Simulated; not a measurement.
# CHOSi (sextet): correlated methods under varied settings

What do other methods and options give for CHOSi (sextet) at this geometry, and how long do they take?

Method: the settings change from run to run; program: unnamed code, Gaussian basis.

21 further runs of the same task are left out: 10 that didn't finish, 11 set aside as unsound or not needed. Runs told in other sessions of the task aren't counted.

### Step 1. The system

The geometry is a PBE0/def2-TZVP stationary point (not a proven minimum) of the parent state, kept for this charge and spin.

4 atoms, charge 0, spin multiplicity 6.

Atoms are counted from 1 here; the program's logs count them from 0.

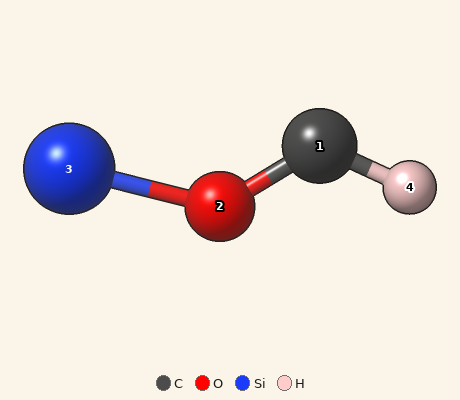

The geometry (carbon dark grey, oxygen red, silicon blue, hydrogen pink); atoms are numbered from 1 in the order of the file.

### Step 2. CCSD(T) on ROHF/6-31G

Input file in.yaml:

```yaml
crystal:
  periodic: [false, false, false]
  atoms:
    - {symbol: C, position_ang: [0.000000, -0.310298, 1.646633]}
    - {symbol: O, position_ang: [0.000000, 0.351816, 0.544141]}
    - {symbol: Si, position_ang: [0.000000, -0.073198, -1.108628]}
    - {symbol: H, position_ang: [0.000000, 0.152652, 2.632314]}
basis:
  gaussian: {orbitals: 6-31G, fitting: {mean_field: def2-universal-jkfit}}
magnetization: {spin_polarized: false, initial_magnetization: 5}
correlation: {method: ccsd_t, electrons: valence, diis_vectors: 1}
scf: {omitted_lower_state_checks: [cluster_reference]}
```

On the command line:

```
$ dft run in.yaml --threads 1 --pin off --events-out ev --progress --plain --max-ram 2393MiB
```

The log of the run:

```text
Functional definition: HF
  name "HF"
  cite "Fock, Z. Phys. 61, 126 (1930) doi:10.1007/BF01340294"
  parent pbe
  exchange = exact_x
  correlation = 0
these checks for a lower state are left out or cut short: cluster_reference
298 factors; integrals over basis functions are off by at most 4.2e-2 eV
mean field evaluation 1: about -10934.8832 eV, gradient 1.7e1 eV
mean field evaluation 2: about -10936.6492 eV, gradient 7.0e0 eV
mean field evaluation 4: about -10936.9818 eV, gradient 1.1e0 eV
mean field evaluation 8: about -10936.9901 eV, gradient 1.5e-6 eV
mean field evaluation 16: about -10934.9040 eV, gradient 3.5e0 eV
mean field -10936.99005797 eV, -401.9269712722 hartree, gradient 1.5e-6 eV, S^2 8.750000; 3 other end points of the search recorded, 0 dependent functions left out
7 core orbitals not correlated: weight in the atoms' cores, before any rotation towards them, 1.000 or more for the frozen orbitals, at most 0.000 for the correlated occupied ones
reference -10936.99005797 eV, -401.9269712722 hartree; 10, 5 occupied and 16, 21 virtual orbitals, 298 factors
second order -4.97080361 eV of doubles, -0.09167757 eV of singles
cycle   1  -5.17676374 eV  change   -1.1e-1 eV  update   7.6e-2
cycle   2  -5.40095804 eV  change   -2.2e-1 eV  update   2.6e-2
cycle   3  -5.42855973 eV  change   -2.8e-2 eV  update   1.5e-2
cycle   4  -5.46076261 eV  change   -3.2e-2 eV  update   6.7e-3
cycle   5  -5.46224298 eV  change   -1.5e-3 eV  update   4.2e-3
cycle   6  -5.46726680 eV  change   -5.0e-3 eV  update   1.9e-3
cycle   7  -5.46678964 eV  change    4.8e-4 eV  update   1.4e-3
cycle   8  -5.46807162 eV  change   -1.3e-3 eV  update   7.6e-4
cycle   9  -5.46792111 eV  change    1.5e-4 eV  update   5.2e-4
cycle  10  -5.46830980 eV  change   -3.9e-4 eV  update   2.5e-4
cycle  11  -5.46822150 eV  change    8.8e-5 eV  update   1.8e-4
cycle  12  -5.46831710 eV  change   -9.6e-5 eV  update   1.1e-4
cycle  13  -5.46829733 eV  change    2.0e-5 eV  update   8.1e-5
cycle  14  -5.46833808 eV  change   -4.1e-5 eV  update   4.3e-5
cycle  15  -5.46833013 eV  change    8.0e-6 eV  update   3.0e-5
cycle  16  -5.46834121 eV  change   -1.1e-5 eV  update   1.9e-5
cycle  17  -5.46834093 eV  change    2.8e-7 eV  update   1.4e-5
perturbative correction -0.11248162 eV, -0.0041336232 hartree
Total energy: -10942.57088051 eV, -402.1320627179 hartree
Checks for a lower state left out: cluster_reference
```

It took 0.81 s on 1 thread of Arm Neoverse V1, shared host.

From the report: correlation -5.5808 eV; T1 0.023; largest double amplitude 0.03.

### Step 3. HF (ROHF)/def2-SVP

Input file in.yaml:

```yaml
crystal:
  periodic: [false, false, false]
  atoms:
    - {symbol: C, position_ang: [0.000000, -0.310298, 1.646633]}
    - {symbol: O, position_ang: [0.000000, 0.351816, 0.544141]}
    - {symbol: Si, position_ang: [0.000000, -0.073198, -1.108628]}
    - {symbol: H, position_ang: [0.000000, 0.152652, 2.632314]}
basis:
  gaussian: {orbitals: def2-SVP, fitting: {mean_field: def2-universal-jkfit}}
magnetization: {spin_polarized: false, initial_magnetization: 5}
hamiltonian: {xc: hf}
output: {forces: true, orbitals: {seedname: orbitals}}
```

The command is unchanged.

The log of the run:

```text
Functional definition: HF
  name "HF"
  cite "Fock, Z. Phys. 61, 126 (1930) doi:10.1007/BF01340294"
  parent pbe
  exchange = exact_x
  correlation = 0
298 factors; integrals over basis functions are off by at most 2.4e-1 eV
mean field evaluation 1: about -10932.0849 eV, gradient 1.8e1 eV
mean field evaluation 2: about -10933.9352 eV, gradient 7.4e0 eV
mean field evaluation 4: about -10934.3095 eV, gradient 1.0e0 eV
mean field evaluation 8: about -10859.4120 eV, gradient 1.1e2 eV
mean field -10934.31722517 eV, -401.8287464786 hartree, gradient 8.6e-5 eV, S^2 8.750000; 0 other end points of the search recorded, 0 dependent functions left out
the calculation of the forces begins
reference -10934.31722517 eV, -401.8287464786 hartree; 17, 12 occupied and 34, 39 virtual orbitals, 298 factors
Total energy: -10934.31722517 eV, -401.8287464786 hartree
Atom 0 at     0.000000    -0.310298     1.646633 Å, force    -0.000000    -1.694636     1.991603 eV/Å
Atom 1 at     0.000000     0.351816     0.544141 Å, force     0.000000     1.683268    -2.837914 eV/Å
Atom 2 at     0.000000    -0.073198    -1.108628 Å, force    -0.000000    -0.029325     1.096482 eV/Å
Atom 3 at     0.000000     0.152652     2.632314 Å, force     0.000000     0.040693    -0.250171 eV/Å
Dipole moment:     0.000000    -0.049948    -0.309033 e Å
```

Wall time 0.27 s (1 thread of Arm Neoverse V1, shared host).

### Step 4. HF (ROHF)/cc-pVDZ

Edit in.yaml of step 3 so:

```diff
@@ -8,3 +8,3 @@
 basis:
-  gaussian: {orbitals: def2-SVP, fitting: {mean_field: def2-universal-jkfit}}
+  gaussian: {orbitals: cc-pVDZ}
 magnetization: {spin_polarized: false, initial_magnetization: 5}
```

Same command.

The log of the run:

```text
Functional definition: HF
  name "HF"
  cite "Fock, Z. Phys. 61, 126 (1930) doi:10.1007/BF01340294"
  parent pbe
  exchange = exact_x
  correlation = 0
489 factors; integrals over basis functions are off by at most 1.3e-3 eV
mean field evaluation 1: about -10937.0523 eV, gradient 1.8e1 eV
mean field evaluation 2: about -10937.0579 eV, gradient 1.8e1 eV
mean field evaluation 4: about -10939.2730 eV, gradient 5.7e0 eV
mean field evaluation 8: about -10939.3884 eV, gradient 1.1e-1 eV
mean field -10939.38844238 eV, -402.0151102735 hartree, gradient 8.6e-6 eV, S^2 8.750000; 0 other end points of the search recorded, 0 dependent functions left out
the calculation of the forces begins
reference -10939.38844238 eV, -402.0151102735 hartree; 17, 12 occupied and 34, 39 virtual orbitals, 489 factors
Total energy: -10939.38844238 eV, -402.0151102735 hartree
Atom 0 at     0.000000    -0.310298     1.646633 Å, force    -0.000000    -2.021753     2.251340 eV/Å
Atom 1 at     0.000000     0.351816     0.544141 Å, force     0.000000     2.129407    -2.615646 eV/Å
Atom 2 at     0.000000    -0.073198    -1.108628 Å, force     0.000000    -0.200906     0.615395 eV/Å
Atom 3 at     0.000000     0.152652     2.632314 Å, force    -0.000000     0.093252    -0.251090 eV/Å
Dipole moment:     0.000000    -0.039100    -0.267731 e Å
```

Wall time 0.57 s (1 thread of Arm Neoverse V1, shared host).

### Step 5. MP2 on ROHF/cc-pVDZ

Edit in.yaml of step 4 so:

```diff
@@ -10,3 +10,3 @@
 magnetization: {spin_polarized: false, initial_magnetization: 5}
-hamiltonian: {xc: hf}
-output: {forces: true, orbitals: {seedname: orbitals}}
+correlation: {method: mp2, electrons: all}
+output: {forces: true}
```

Same command.

The log of the run:

```text
Functional definition: HF
  name "HF"
  cite "Fock, Z. Phys. 61, 126 (1930) doi:10.1007/BF01340294"
  parent pbe
  exchange = exact_x
  correlation = 0
489 factors; integrals over basis functions are off by at most 1.3e-3 eV
mean field evaluation 1: about -10937.0523 eV, gradient 1.8e1 eV
mean field evaluation 2: about -10937.0579 eV, gradient 1.8e1 eV
mean field evaluation 4: about -10939.2730 eV, gradient 5.7e0 eV
mean field evaluation 8: about -10939.3884 eV, gradient 1.1e-1 eV
mean field -10939.38844238 eV, -402.0151102735 hartree, gradient 2.7e-6 eV, S^2 8.750000; 0 other end points of the search recorded, 0 dependent functions left out
mean field evaluation 16: about -10938.9060 eV, gradient 5.4e0 eV
mean field evaluation 32: about -10937.1864 eV, gradient 3.2e0 eV
reference -10939.38844238 eV, -402.0151102735 hartree; 17, 12 occupied and 34, 39 virtual orbitals, 489 factors
second order -8.46192302 eV of doubles, -0.10930943 eV of singles
the calculation of the forces begins
Total energy: -10947.95967483 eV, -402.3300972565 hartree
Atom 0 at     0.000000    -0.310298     1.646633 Å, force     0.000000    -2.532780     2.230640 eV/Å
Atom 1 at     0.000000     0.351816     0.544141 Å, force     0.000000     2.715541    -2.263912 eV/Å
Atom 2 at     0.000000    -0.073198    -1.108628 Å, force    -0.000000    -0.458128    -0.103566 eV/Å
Atom 3 at     0.000000     0.152652     2.632314 Å, force     0.000000     0.275367     0.136838 eV/Å
Dipole moment:     0.000000     0.030360    -0.272280 e Å
```

Run time: 1.4 s. Hardware: 1 thread of Arm Neoverse V1, shared host.

### Step 6. BCCD(T) on UHF/STO-3G

Edit in.yaml of step 5 so:

```diff
@@ -8,5 +8,5 @@
 basis:
-  gaussian: {orbitals: cc-pVDZ}
-magnetization: {spin_polarized: false, initial_magnetization: 5}
-correlation: {method: mp2, electrons: all}
+  gaussian: {orbitals: STO-3G}
+magnetization: {spin_polarized: true, initial_magnetization: 5}
+correlation: {method: bccd_t, electrons: all}
 output: {forces: true}
```

Launched as before.

The log of the run:

```text
Functional definition: HF
  name "HF"
  cite "Fock, Z. Phys. 61, 126 (1930) doi:10.1007/BF01340294"
  parent pbe
  exchange = exact_x
  correlation = 0
249 factors; integrals over basis functions are off by at most 3.1e-5 eV
mean field evaluation 1: about -10804.3533 eV, gradient 1.2e1 eV
mean field evaluation 2: about -10804.4711 eV, gradient 1.2e1 eV
mean field evaluation 4: about -10806.4220 eV, gradient 3.2e0 eV
mean field evaluation 8: about -10806.7566 eV, gradient 8.3e-2 eV
mean field evaluation 16: about -10805.9533 eV, gradient 6.5e0 eV
mean field evaluation 32: about -10804.3138 eV, gradient 9.9e-1 eV
mean field evaluation 64: about -10799.4922 eV, gradient 9.1e-4 eV
mean field evaluation 96: about -10803.0059 eV, gradient 4.4e-2 eV
mean field evaluation 128: about -10800.4912 eV, gradient 3.0e-1 eV
mean field evaluation 160: about -10800.1951 eV, gradient 1.4e-3 eV
mean field -10806.75423970 eV, -397.1408932279 hartree, gradient 2.6e-6 eV, S^2 8.756094; 3 other end points of the search recorded, 0 dependent functions left out
determinant -10806.75423970 eV, -397.1408932279 hartree, with singles and doubles -10809.15030813 eV, -397.2289471186 hartree
determinant -10804.21257034 eV, -397.0474886018 hartree, with singles and doubles -10805.96634352 eV, -397.1119385773 hartree
reference -10806.75423970 eV, -397.1408932279 hartree; 17, 12 occupied and 3, 8 virtual orbitals, 249 factors
second order -1.86640767 eV of doubles, -0.00000000 eV of singles
cycle   1  -2.38528175 eV  change    1.1e-2 eV  update   1.2e-2
cycle   2  -2.37628150 eV  change    9.0e-3 eV  update   1.8e-3
cycle   3  -2.37577328 eV  change    5.1e-4 eV  update   7.1e-4
cycle   4  -2.37518015 eV  change    5.9e-4 eV  update   3.6e-4
cycle   5  -2.37523200 eV  change   -5.2e-5 eV  update   1.7e-4
cycle   6  -2.37527196 eV  change   -4.0e-5 eV  update   7.9e-5
cycle   7  -2.37528513 eV  change   -1.3e-5 eV  update   3.4e-5
cycle   8  -2.37528808 eV  change   -3.0e-6 eV  update   1.1e-5
cycle   9  -2.37528877 eV  change   -6.9e-7 eV  update   4.1e-6
cycle  10  -2.37528798 eV  change    7.9e-7 eV  update   1.4e-6
perturbative correction -0.07830790 eV, -0.0028777623 hartree
the calculation of the forces begins
Total energy: -10809.20783558 eV, -397.2310612135 hartree
Atom 0 at     0.000000    -0.310298     1.646633 Å, force    -0.000000    -5.415776     3.818617 eV/Å
Atom 1 at     0.000000     0.351816     0.544141 Å, force     0.000000     5.684237    -3.557055 eV/Å
Atom 2 at     0.000000    -0.073198    -1.108628 Å, force     0.000000    -1.139320    -0.916367 eV/Å
Atom 3 at     0.000000     0.152652     2.632314 Å, force    -0.000000     0.870859     0.654805 eV/Å
Dipole moment:    -0.000000    -0.051553    -0.551956 e Å
```

Wall time 1.8 s (1 thread of Arm Neoverse V1, shared host).

From the report: ⟨S²⟩ of the determinant 8.756 (pure sextet: 8.75); correlation -2.4536 eV; largest double amplitude 0.05.

(Continued in part 2 of 2.)
